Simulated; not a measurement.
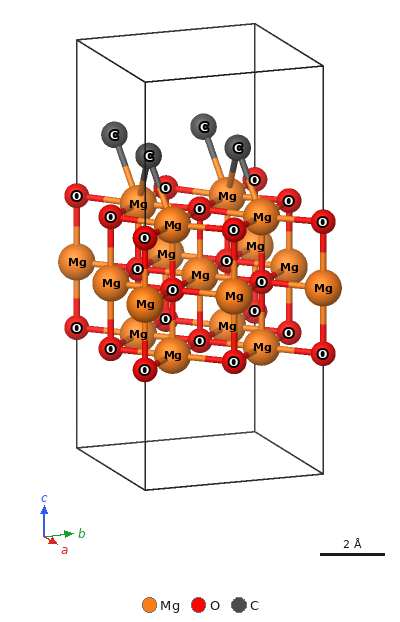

Figure 1. The structure as given in the input (ball-and-stick view of the 2 × 2 repeat of the cell, with the vacuum cut short, seen slightly off an axis). An atom can appear more than once, as a periodic image.

Geometry relaxation, with input and output: Mg₃CO₃ (part 1 of 3)

The run: geometry relaxation of Mg₃CO₃ (slab, 7 atoms in the cell). Method and program: DFT PBE, scalar-relativistic, plane waves, PAW, PAW set soft_1, spin-polarised.

The structure derives from an entry of the Crystallography Open Database. The input holds or restrains some coordinates. Forces given for the steps count only the free coordinates. Figures and captions count atoms from 1; the log counts them from 0 in places.

## What the program printed
```
Engine: dft, x86_64-unknown-linux-gnu
Pseudopotentials: kind: paw
Pseudopotential: Mg, paw, valence charge 10, recommended cutoff 420 eV (normal), [file]
Pseudopotential: O, paw, valence charge 6, recommended cutoff 420 eV (normal), [file]
Pseudopotential: C, paw, valence charge 4, recommended cutoff 420 eV (normal), [file]
Functional definition: PBE
  parameter kappa = 0.804
  parameter beta = 0.06672455060314922
  exchange = pbe_x(kappa = kappa, mu = beta*pi^2/3)
  correlation = pbe_c(beta = beta)
Crystal: 7 atoms, lattice volume = 179.041 Å³
Basis set: ecut = 420 eV, 3443 PW (Γ), exchange–correlation on 48×48×270 points (8 copies of the dense FFT grid, shifted against one another)
Bands: 34, of which v1, the nominal top of the filled ones, is band 26 counted from 1 (25 counted from 0)
Symmetry: 1 space group operations
k-points: 41 of 81 (time reversal used)
Non-local potential: Mg, projectors of the file, l = 0: 3, l = 1: 2, l = 2: 1
Non-local potential: O, projectors of the file, l = 0: 2, l = 1: 2, l = 2: 1
Non-local potential: C, projectors of the file, l = 0: 2, l = 1: 2, l = 2: 1
PAW form: soft (Blöchl's): semilocal exchange-correlation on the pseudo side does not see the compensation charge
PAW one-centre angular grid: Mg, 110 points (default); XC on 64 Gauss nodes
PAW one-centre angular grid: O, 110 points (default); XC on 64 Gauss nodes
PAW one-centre angular grid: C, 110 points (default); XC on 64 Gauss nodes
Initial density: superposition of atomic densities (neutral atoms: chi_scale 0, normalization atom)
Starting moments: Σ|m| = 2 μB on 1 of 7 sites
Initial wavefunctions: pseudopotential atomic-orbital guess
Functional: x = pbe(κ = 0.804, μ = 0.2195149727645171), c = pbe(β = 0.06672455060314922)
SCF iter   1: F=—  HF=-7730.925934 eV  |F-HF|=—  |Δ(HF+E_count)|=         —  Δρ=5.15e-2 (↑5.15e-2 ↓4.87e-2)  dr2=2.09e1  dr2_m=7.51e-2  M=1.831 μB ∫|m|=1.833 μB  β_m=0.30  ethr=3.10e-3  p=-0.000 e·Å  D=-1.10e-6 V/Å  ΔV_dip=0.00 eV  dr2_dipole=8.66e-3  V_vac-E_F(+/−)=6.77/6.77 eV  ⟨swp⟩=8.8  Hψ=14542  notcnv=0  defer=9
efield: sawtooth ramp at fractional position 0.8401 (placed from the atoms, in the widest stretch of the axis that holds none; the zero of the levels goes with the place), width 0.0400; the density the first Hamiltonian is built on has a dipole p = -0.000 e·Å; the dipole correction subtracts the counter field D = -1.10e-6 V/Å, which shifts the + side's vacuum level by +0.00 eV against the − side's; the planar-averaged density in the ramp window peaks in size at 1.1e-5 e/Å³
preconditioner: auto → LDOS  [metal: Δε(μ)=0.058 eV  Ē_g=11.444 eV  σ=0.050 eV  W_gap=0.45  n_scr=32 (ndim 8)  ℏωp=13.0 eV  f_vac=0.520  D(μ)=1.50/eV (n_scr^D=6)]
spin=Collinear: LDOS preconditioning applied to the charge; magnetization (m = ρ↑ − ρ↓) channel mixes plain (no charge-response kernel on spin).
SCF iter   2: F=—  HF=-7726.053730 eV  |F-HF|=—  |Δ(HF+E_count)|=    4.87e0  Δρ=2.13e-2 (↑2.13e-2 ↓1.71e-2)  dr2=3.69e0  dr2_m=5.91e-2  M=1.747 μB ∫|m|=1.753 μB  β_m=0.30  ethr=3.10e-3  p=-0.175 e·Å  D=-1.77e-1 V/Å  ΔV_dip=3.49 eV  dr2_dipole=9.59e-2  V_vac-E_F(+/−)=6.61/3.12 eV  ⟨swp⟩=3.6  Hψ=5919  notcnv=0  defer=230  κ⁻¹=1.0e0(r=1)
SCF iter   3: F=—  HF=-7725.506260 eV  |F-HF|=—  |Δ(HF+E_count)|=   5.47e-1  Δρ=1.32e-2 (↑1.32e-2 ↓9.67e-3)  dr2=1.09e0  dr2_m=4.04e-2  M=1.707 μB ∫|m|=1.711 μB  β_m=0.30  ethr=3.10e-3  p=-0.219 e·Å  D=-2.21e-1 V/Å  ΔV_dip=4.38 eV  dr2_dipole=1.80e-1  V_vac-E_F(+/−)=6.36/1.99 eV  ⟨swp⟩=3.2  Hψ=4579  notcnv=0  defer=232  κ⁻¹=4.8e-2(r=2)
SCF iter   4: F=—  HF=-7725.378089 eV  |F-HF|=—  |Δ(HF+E_count)|=   1.28e-1  Δρ=6.70e-3 (↑6.70e-3 ↓4.72e-3)  dr2=1.05e-1  dr2_m=2.85e-2  M=1.644 μB ∫|m|=1.650 μB  β_m=0.30  ethr=2.09e-3  p=-0.196 e·Å  D=-1.98e-1 V/Å  ΔV_dip=3.91 eV  dr2_dipole=1.37e-2  V_vac-E_F(+/−)=6.04/2.13 eV  ⟨swp⟩=2.8  Hψ=3532  notcnv=0  defer=247  κ⁻¹=1.5e-2(r=3)
SCF iter   5: F=—  HF=-7725.393061 eV  |F-HF|=—  |Δ(HF+E_count)|=   1.50e-2  Δρ=4.52e-3 (↑4.52e-3 ↓3.55e-3)  dr2=1.98e-2  dr2_m=2.01e-2  M=1.605 μB ∫|m|=1.613 μB  β_m=0.30  ethr=2.02e-4  p=-0.193 e·Å  D=-1.95e-1 V/Å  ΔV_dip=3.86 eV  dr2_dipole=3.83e-3  V_vac-E_F(+/−)=5.96/2.10 eV  ⟨swp⟩=2.9  Hψ=4602  notcnv=0  defer=253  κ⁻¹=1.1e-3(r=4)
SCF iter   6: F=—  HF=-7725.409319 eV  |F-HF|=—  |Δ(HF+E_count)|=   1.63e-2  Δρ=3.56e-3 (↑3.56e-3 ↓2.88e-3)  dr2=4.36e-3  dr2_m=1.56e-2  M=1.558 μB ∫|m|=1.566 μB  β_m=0.30  ethr=3.82e-5  p=-0.183 e·Å  D=-1.85e-1 V/Å  ΔV_dip=3.66 eV  dr2_dipole=6.35e-4  V_vac-E_F(+/−)=5.93/2.26 eV  ⟨swp⟩=2.9  Hψ=4112  notcnv=0  defer=253  κ⁻¹=8.1e-5(r=5)
SCF iter   7: F=—  HF=-7725.422071 eV  |F-HF|=—  |Δ(HF+E_count)|=   1.28e-2  Δρ=3.09e-3 (↑3.09e-3 ↓2.88e-3)  dr2=3.68e-3  dr2_m=1.35e-2  M=1.507 μB ∫|m|=1.516 μB  β_m=0.30  ethr=8.39e-6  p=-0.176 e·Å  D=-1.78e-1 V/Å  ΔV_dip=3.53 eV  dr2_dipole=1.42e-5  V_vac-E_F(+/−)=5.90/2.37 eV  ⟨swp⟩=2.5  Hψ=4389  notcnv=0  defer=255  κ⁻¹=1.2e-5(r=6)
SCF iter   8: F=—  HF=-7725.431817 eV  |F-HF|=—  |Δ(HF+E_count)|=   9.75e-3  Δρ=2.67e-3 (↑2.67e-3 ↓2.38e-3)  dr2=1.80e-3  dr2_m=1.02e-2  M=1.475 μB ∫|m|=1.483 μB  β_m=0.30  ethr=7.08e-6  p=-0.170 e·Å  D=-1.72e-1 V/Å  ΔV_dip=3.41 eV  dr2_dipole=2.65e-5  V_vac-E_F(+/−)=5.89/2.49 eV  ⟨swp⟩=2.6  Hψ=4003  notcnv=0  defer=255  κ⁻¹=1.1e-5(r=7)
SCF iter   9: F=—  HF=-7725.439182 eV  |F-HF|=—  |Δ(HF+E_count)|=   7.37e-3  Δρ=2.49e-3 (↑2.49e-3 ↓2.37e-3)  dr2=1.32e-3  dr2_m=9.41e-3  M=1.431 μB ∫|m|=1.440 μB  β_m=0.30  ethr=3.46e-6  p=-0.172 e·Å  D=-1.74e-1 V/Å  ΔV_dip=3.44 eV  dr2_dipole=8.71e-5  V_vac-E_F(+/−)=5.88/2.43 eV  ⟨swp⟩=2.1  Hψ=4055  notcnv=0  defer=256  κ⁻¹=4.7e-6(r=8)
SCF iter  10: F=—  HF=-7725.445672 eV  |F-HF|=—  |Δ(HF+E_count)|=   6.49e-3  Δρ=2.24e-3 (↑2.24e-3 ↓2.06e-3)  dr2=1.96e-3  dr2_m=7.14e-3  M=1.409 μB ∫|m|=1.418 μB  β_m=0.30  ethr=2.54e-6  p=-0.172 e·Å  D=-1.74e-1 V/Å  ΔV_dip=3.44 eV  dr2_dipole=1.28e-4  V_vac-E_F(+/−)=5.86/2.42 eV  ⟨swp⟩=2.0  Hψ=3494  notcnv=0  defer=252  κ⁻¹=1.4e-5(r=8)
SCF iter  11: F=—  HF=-7725.451306 eV  |F-HF|=—  |Δ(HF+E_count)|=   5.63e-3  Δρ=2.28e-3 (↑2.28e-3 ↓1.81e-3)  dr2=6.11e-3  dr2_m=5.10e-3  M=1.395 μB ∫|m|=1.403 μB  β_m=1.20  ethr=2.54e-6  p=-0.174 e·Å  D=-1.76e-1 V/Å  ΔV_dip=3.47 eV  dr2_dipole=1.83e-4  V_vac-E_F(+/−)=5.85/2.38 eV  ⟨swp⟩=2.0  Hψ=3763  notcnv=0  defer=252
Mixer restart at iter 11: flushing history
spin-set hold released at iteration 11 (site moments contracting): the magnetisation degrees of freedom join the quasi-Newton model from the next iteration; the mixer history was flushed
SCF iter  12: F=—  HF=-7725.461159 eV  |F-HF|=—  |Δ(HF+E_count)|=   9.85e-3  Δρ=1.86e-3 (↑1.86e-3 ↓1.53e-3)  dr2=1.00e-2  dr2_m=1.76e-3  M=1.319 μB ∫|m|=1.327 μB  β_m=0.65  ethr=2.54e-6  p=-0.174 e·Å  D=-1.76e-1 V/Å  ΔV_dip=3.48 eV  dr2_dipole=2.99e-4  V_vac-E_F(+/−)=5.85/2.37 eV  ⟨swp⟩=3.0  Hψ=4335  notcnv=0  defer=252
density mixer auto → msr1: a metal under ldos (density of states about μ 0.55 of a free-electron gas's, 32 screened modes)
SCF iter  13: F=—  HF=-7725.460944 eV  |F-HF|=—  |Δ(HF+E_count)|=   2.15e-4  Δρ=8.64e-4 (↑8.64e-4 ↓8.08e-4)  dr2=1.54e-3  dr2_m=7.66e-4  M=1.315 μB ∫|m|=1.321 μB  β_m=0.82  ethr=2.54e-6  p=-0.176 e·Å  D=-1.78e-1 V/Å  ΔV_dip=3.52 eV  dr2_dipole=2.24e-5  V_vac-E_F(+/−)=5.84/2.32 eV  ⟨swp⟩=2.2  Hψ=4314  notcnv=0  defer=244
SCF iter  14: F=—  HF=-7725.461914 eV  |F-HF|=—  |Δ(HF+E_count)|=   9.70e-4  Δρ=5.69e-4 (↑5.69e-4 ↓4.45e-4)  dr2=4.00e-4  dr2_m=2.43e-4  M=1.305 μB ∫|m|=1.311 μB  β_m=0.84  ethr=2.54e-6  p=-0.177 e·Å  D=-1.79e-1 V/Å  ΔV_dip=3.54 eV  dr2_dipole=5.57e-6  V_vac-E_F(+/−)=5.79/2.25 eV  ⟨swp⟩=2.5  Hψ=4034  notcnv=0  defer=244
SCF iter  15: F=—  HF=-7725.462146 eV  |F-HF|=—  |Δ(HF+E_count)|=   2.32e-4  Δρ=1.45e-4 (↑1.45e-4 ↓9.71e-5)  dr2=7.46e-5  dr2_m=8.55e-6  M=1.308 μB ∫|m|=1.314 μB  β_m=0.87  ethr=7.69e-7  p=-0.177 e·Å  D=-1.78e-1 V/Å  ΔV_dip=3.53 eV  dr2_dipole=2.95e-7  V_vac-E_F(+/−)=5.81/2.28 eV  ⟨swp⟩=2.0  Hψ=3533  notcnv=0  defer=244
SCF iter  16: F=—  HF=-7725.462160 eV  |F-HF|=—  |Δ(HF+E_count)|=   1.42e-5  Δρ=1.19e-4 (↑1.19e-4 ↓1.18e-4)  dr2=7.16e-5  dr2_m=5.66e-6  M=1.308 μB ∫|m|=1.314 μB  β_m=0.66  ethr=1.43e-7  p=-0.178 e·Å  D=-1.79e-1 V/Å  ΔV_dip=3.55 eV  dr2_dipole=2.22e-6  V_vac-E_F(+/−)=5.82/2.27 eV  ⟨swp⟩=2.5  Hψ=3793  notcnv=0  defer=244
SCF iter  17: F=—  HF=-7725.462149 eV  |F-HF|=—  |Δ(HF+E_count)|=   1.17e-5  Δρ=4.72e-5 (↑4.72e-5 ↓4.67e-5)  dr2=5.44e-6  dr2_m=2.25e-6  M=1.308 μB ∫|m|=1.314 μB  β_m=0.83  ethr=3.00e-8  p=-0.177 e·Å  D=-1.79e-1 V/Å  ΔV_dip=3.54 eV  dr2_dipole=3.08e-9  V_vac-E_F(+/−)=5.82/2.28 eV  ⟨swp⟩=22.9  Hψ=29115  notcnv=0
SCF iter  18: F=-7725.462151 eV  HF=-7725.462152 eV  |F-HF|=6.32e-7  |Δ(HF+E_count)|=   3.09e-6  Δρ=1.76e-5 (↑1.76e-5 ↓1.72e-5)  dr2=1.32e-6  dr2_m=1.68e-7  M=1.308 μB ∫|m|=1.314 μB  ethr=1.05e-8  p=-0.177 e·Å  D=-1.79e-1 V/Å  ΔV_dip=3.54 eV  dr2_dipole=1.34e-8  V_vac-E_F(+/−)=5.82/2.28 eV  ⟨swp⟩=16.6  Hψ=24025  notcnv=0
SCF 1 converged in 18 iterations: F = -7725.462151 eV  dr2 = 1.32e-6
  greatest PAW one-centre occupation: 1.000 electrons in one spin orbital (limit 2), on the Mg atom at site 2 (counted from 0), in its partial waves of l = 0
relax step   1: F+E_penalty+E_count = -7725.46215114 eV  Δ(F+E_penalty+E_count) = +0.000e0 eV  max|allowed force component| = 3.278e-1 eV/Å  Δτ_max = 0.0000 Å  (18 SCF iters, dr2 threshold 1.56e-5 eV, accepted)
Initial density: handed on by an earlier stage of this run
Starting moments: Σ|m| = 2 μB on 1 of 7 sites; this step starts from the density that it was given
Initial wavefunctions: those handed on with the density
iter 1 solved again at ethr=3.80e-5 eV; its pass at ethr=3.10e-3 eV (dr2=1.97e-2 eV) is discarded
SCF iter   1: F=—  HF=-7725.471578 eV  |F-HF|=—  |Δ(HF+E_count)|=         —  Δρ=3.20e-3 (↑3.20e-3 ↓1.30e-3)  dr2=1.96e-2  dr2_m=4.88e-3  M=1.303 μB ∫|m|=1.309 μB  β_m=1.20  ethr=3.80e-5  p=-0.177 e·Å  D=-1.79e-1 V/Å  ΔV_dip=3.54 eV  dr2_dipole=1.85e-3  V_vac-E_F(+/−)=5.86/2.33 eV  ⟨swp⟩=1.2  Hψ=8084  notcnv=0  defer=232
efield: sawtooth ramp at fractional position 0.8401 (handed on by an earlier solve), width 0.0400; the density the first Hamiltonian is built on has a dipole p = -0.177 e·Å; the dipole correction subtracts the counter field D = -1.79e-1 V/Å, which shifts the + side's vacuum level by +3.54 eV against the − side's; the planar-averaged density in the ramp window peaks in size at 1.1e-5 e/Å³
preconditioner: auto → Resta (q_TF=auto, 2.220 Å⁻¹)  ε∞=2.5  [insulator: Δε(μ)=0.072 eV  Ē_g=12.135 eV  σ=0.050 eV  W_gap=0.64  n_scr=32 (ndim 8)  ℏωp=14.7 eV  f_vac=0.544  D(μ)=0.83/eV (n_scr^D=4)  ε∞_Penn≈2.5  vacuum switching on, ρ_ref=1.1e-2 e/Å³]
spin=Collinear: Resta preconditioning applied to the charge; magnetization (m = ρ↑ − ρ↓) channel mixes plain (no charge-response kernel on spin).
SCF iter   2: F=—  HF=-7725.477295 eV  |F-HF|=—  |Δ(HF+E_count)|=   5.72e-3  Δρ=1.21e-3 (↑1.12e-3 ↓1.21e-3)  dr2=3.51e-3  dr2_m=1.10e-4  M=1.306 μB ∫|m|=1.312 μB  β_m=1.20  ethr=3.77e-5  p=-0.184 e·Å  D=-1.86e-1 V/Å  ΔV_dip=3.69 eV  dr2_dipole=2.43e-5  V_vac-E_F(+/−)=5.88/2.19 eV  ⟨swp⟩=2.1  Hψ=3727  notcnv=0  defer=232  κ⁻¹=1.0e0(r=1)
density mixer auto → broyden: gapped, with many states about μ (density of states about μ 0.52 of a free-electron gas's, 32 screened modes)
SCF iter   3: F=—  HF=-7725.477760 eV  |F-HF|=—  |Δ(HF+E_count)|=   4.65e-4  Δρ=7.88e-4 (↑7.61e-4 ↓7.88e-4)  dr2=1.52e-3  dr2_m=6.28e-6  M=1.306 μB ∫|m|=1.312 μB  β_m=1.20  ethr=6.74e-6  p=-0.184 e·Å  D=-1.86e-1 V/Å  ΔV_dip=3.67 eV  dr2_dipole=4.18e-7  V_vac-E_F(+/−)=5.86/2.19 eV  ⟨swp⟩=2.0  Hψ=3487  notcnv=0  defer=232  κ⁻¹=2.3e-2(r=2)
SCF iter   4: F=—  HF=-7725.478132 eV  |F-HF|=—  |Δ(HF+E_count)|=   3.72e-4  Δρ=3.01e-4 (↑2.88e-4 ↓3.01e-4)  dr2=2.38e-4  dr2_m=5.21e-6  M=1.306 μB ∫|m|=1.311 μB  β_m=1.20  ethr=2.93e-6  p=-0.183 e·Å  D=-1.85e-1 V/Å  ΔV_dip=3.66 eV  dr2_dipole=1.09e-6  V_vac-E_F(+/−)=5.84/2.18 eV  ⟨swp⟩=2.0  Hψ=3242  notcnv=0  defer=232  κ⁻¹=4.8e-3(r=3)
SCF iter   5: F=—  HF=-7725.478224 eV  |F-HF|=—  |Δ(HF+E_count)|=   9.14e-5  Δρ=9.89e-5 (↑8.88e-5 ↓9.89e-5)  dr2=3.89e-5  dr2_m=5.82e-7  M=1.306 μB ∫|m|=1.311 μB  β_m=1.20  ethr=4.57e-7  p=-0.183 e·Å  D=-1.85e-1 V/Å  ΔV_dip=3.66 eV  dr2_dipole=1.62e-7  V_vac-E_F(+/−)=5.83/2.18 eV  ⟨swp⟩=2.1  Hψ=3455  notcnv=0  defer=232  κ⁻¹=7.4e-4(r=4)
iter 6 did not close the SCF: its close was put off for a magnetic moment that had not settled (scf_convergence_deferred on its scf_iter line)
SCF iter   6: F=-7725.478232 eV  HF=-7725.478231 eV  |F-HF|=1.66e-6  |Δ(HF+E_count)|=   6.88e-6  Δρ=3.92e-5 (↑3.92e-5 ↓3.71e-5)  dr2=6.04e-6  dr2_m=2.41e-7  M=1.305 μB ∫|m|=1.311 μB  β_m=1.20  ethr=1.29e-8  p=-0.183 e·Å  D=-1.85e-1 V/Å  ΔV_dip=3.66 eV  dr2_dipole=5.33e-11  V_vac-E_F(+/−)=5.84/2.18 eV  ⟨swp⟩=19.2  Hψ=26486  notcnv=0  κ⁻¹=2.6e-4(r=5)
iter 7 did not close the SCF: its close was put off until two iterations running show no level that it waits for move by more than its bar (scf_convergence_deferred on its scf_iter line)
SCF iter   7: F=-7725.478233 eV  HF=-7725.478233 eV  |F-HF|=6.55e-7  |Δ(HF+E_count)|=   2.14e-6  Δρ=1.51e-5 (↑1.39e-5 ↓1.51e-5)  dr2=6.49e-7  dr2_m=2.58e-8  M=1.305 μB ∫|m|=1.311 μB  β_m=1.20  ethr=1.16e-8  p=-0.183 e·Å  D=-1.85e-1 V/Å  ΔV_dip=3.66 eV  dr2_dipole=1.79e-10  V_vac-E_F(+/−)=5.84/2.18 eV  ⟨swp⟩=11.2  Hψ=21803  notcnv=0  κ⁻¹=2.1e-5(r=6)
SCF iter   8: F=-7725.478234 eV  HF=-7725.478233 eV  |F-HF|=2.43e-7  |Δ(HF+E_count)|=   4.92e-7  Δρ=9.63e-6 (↑8.59e-6 ↓9.63e-6)  dr2=2.46e-7  dr2_m=3.12e-9  M=1.305 μB ∫|m|=1.311 μB  ethr=1.25e-9  p=-0.183 e·Å  D=-1.85e-1 V/Å  ΔV_dip=3.66 eV  dr2_dipole=3.41e-12  V_vac-E_F(+/−)=5.84/2.18 eV  ⟨swp⟩=10.6  Hψ=19669  notcnv=0
SCF 2 converged in 8 iterations: F = -7725.478234 eV  dr2 = 2.46e-7
[... from here on the iterations of each SCF are left out, up to the last one ...]
relax step   2: F+E_penalty+E_count = -7725.47823356 eV  Δ(F+E_penalty+E_count) = -1.608e-2 eV  max|allowed force component| = 2.352e-1 eV/Å  Δτ_max = 0.0565 Å  (8 SCF iters, dr2 threshold 6.72e-6 eV, accepted)
efield: sawtooth ramp at fractional position 0.8401 (handed on by an earlier solve), width 0.0400; the density the first Hamiltonian is built on has a dipole p = -0.183 e·Å; the dipole correction subtracts the counter field D = -1.85e-1 V/Å, which shifts the + side's vacuum level by +3.66 eV against the − side's; the planar-averaged density in the ramp window peaks in size at 1.1e-5 e/Å³
preconditioner: auto → LDOS  [metal: Δε(μ)=0.009 eV  Ē_g=12.220 eV  σ=0.050 eV  W_gap=0.10  n_scr=32 (ndim 8)  ℏωp=14.7 eV  f_vac=0.550  D(μ)=1.61/eV (n_scr^D=8)]
spin=Collinear: LDOS preconditioning applied to the charge; magnetization (m = ρ↑ − ρ↓) channel mixes plain (no charge-response kernel on spin).
density mixer auto → msr1: a metal under ldos (density of states about μ 0.47 of a free-electron gas's, 32 screened modes)
SCF 3 converged in 16 iterations: F = -7725.494383 eV  dr2 = 4.36e-9
relax step   3: F+E_penalty+E_count = -7725.49438260 eV  Δ(F+E_penalty+E_count) = -1.615e-2 eV  max|allowed force component| = 8.647e-2 eV/Å  Δτ_max = 0.1269 Å  (16 SCF iters, dr2 threshold 3.46e-6 eV, accepted)
efield: sawtooth ramp at fractional position 0.8401 (handed on by an earlier solve), width 0.0400; the density the first Hamiltonian is built on has a dipole p = -0.199 e·Å; the dipole correction subtracts the counter field D = -2.01e-1 V/Å, which shifts the + side's vacuum level by +3.97 eV against the − side's; the planar-averaged density in the ramp window peaks in size at 1.1e-5 e/Å³
preconditioner: auto → LDOS  [metal: Δε(μ)=0.037 eV  Ē_g=12.242 eV  σ=0.050 eV  W_gap=0.39  n_scr=32 (ndim 8)  ℏωp=14.7 eV  f_vac=0.549  D(μ)=1.22/eV (n_scr^D=6)]
spin=Collinear: LDOS preconditioning applied to the charge; magnetization (m = ρ↑ − ρ↓) channel mixes plain (no charge-response kernel on spin).
density mixer auto → msr1: a metal under ldos (density of states about μ 0.50 of a free-electron gas's, 32 screened modes)
SCF 4 converged in 8 iterations: F = -7725.495362 eV  dr2 = 3.46e-8
relax step   4: F+E_penalty+E_count = -7725.49536213 eV  Δ(F+E_penalty+E_count) = -9.795e-4 eV  max|allowed force component| = 1.348e-2 eV/Å  Δτ_max = 0.0276 Å  (8 SCF iters, dr2 threshold 1.01e-6 eV, accepted)
iter 1 solved again at ethr=6.66e-11 eV; its pass at ethr=3.10e-3 eV (dr2=3.47e-8 eV) is discarded
SCF iter   1: F=—  HF=-7725.495362 eV  |F-HF|=—  |Δ(HF+E_count)|=         —  Δρ=3.08e-6 (↑3.08e-6 ↓2.82e-6)  dr2=3.46e-8  dr2_m=5.66e-9  M=1.111 μB ∫|m|=1.118 μB  β_m=1.20  ethr=6.66e-11  p=-0.195 e·Å  D=-1.98e-1 V/Å  ΔV_dip=3.91 eV  dr2_dipole=1.16e-9  V_vac-E_F(+/−)=5.83/1.92 eV  ⟨swp⟩=1.0  Hψ=7544  notcnv=0
efield: sawtooth ramp at fractional position 0.8401 (handed on by an earlier solve), width 0.0400; the density the first Hamiltonian is built on has a dipole p = -0.195 e·Å; the dipole correction subtracts the counter field D = -1.98e-1 V/Å, which shifts the + side's vacuum level by +3.91 eV against the − side's; the planar-averaged density in the ramp window peaks in size at 1.1e-5 e/Å³
preconditioner: auto → LDOS  [metal: Δε(μ)=0.035 eV  Ē_g=12.228 eV  σ=0.050 eV  W_gap=0.38  n_scr=32 (ndim 8)  ℏωp=14.7 eV  f_vac=0.549  D(μ)=1.25/eV (n_scr^D=6)]
spin=Collinear: LDOS preconditioning applied to the charge; magnetization (m = ρ↑ − ρ↓) channel mixes plain (no charge-response kernel on spin).
SCF iter   2: F=-7725.495362 eV  HF=-7725.495362 eV  |F-HF|=1.79e-8  |Δ(HF+E_count)|=   1.14e-8  Δρ=1.20e-6 (↑1.20e-6 ↓9.10e-7)  dr2=3.16e-9  dr2_m=8.38e-10  M=1.111 μB ∫|m|=1.118 μB  ethr=6.65e-11  p=-0.195 e·Å  D=-1.98e-1 V/Å  ΔV_dip=3.91 eV  dr2_dipole=3.95e-11  V_vac-E_F(+/−)=5.83/1.92 eV  ⟨swp⟩=11.7  Hψ=18464  notcnv=0
SCF 5 converged in 2 iterations: F = -7725.495362 eV  dr2 = 3.16e-9
relax step   5: F+E_penalty+E_count = -7725.49536216 eV  Δ(F+E_penalty+E_count) = -2.453e-8 eV  max|allowed force component| = 1.355e-2 eV/Å  Δτ_max = 0.0000 Å  (2 SCF iters, accepted)
```

The PBE relaxation behind this (7 atoms in its input) took 3.1 min of wall time on 2 threads of Intel Xeon Platinum 8259CL (Skylake/Cascade Lake), with a peak memory of 0.74 GiB. The command was `dft run input.yaml --threads 2 --pin off --max-ram 6144MiB --backend cpu --events-out ev --progress --plain --runs-dir out`. The host was shared, so the time is rough. The program was a development build.
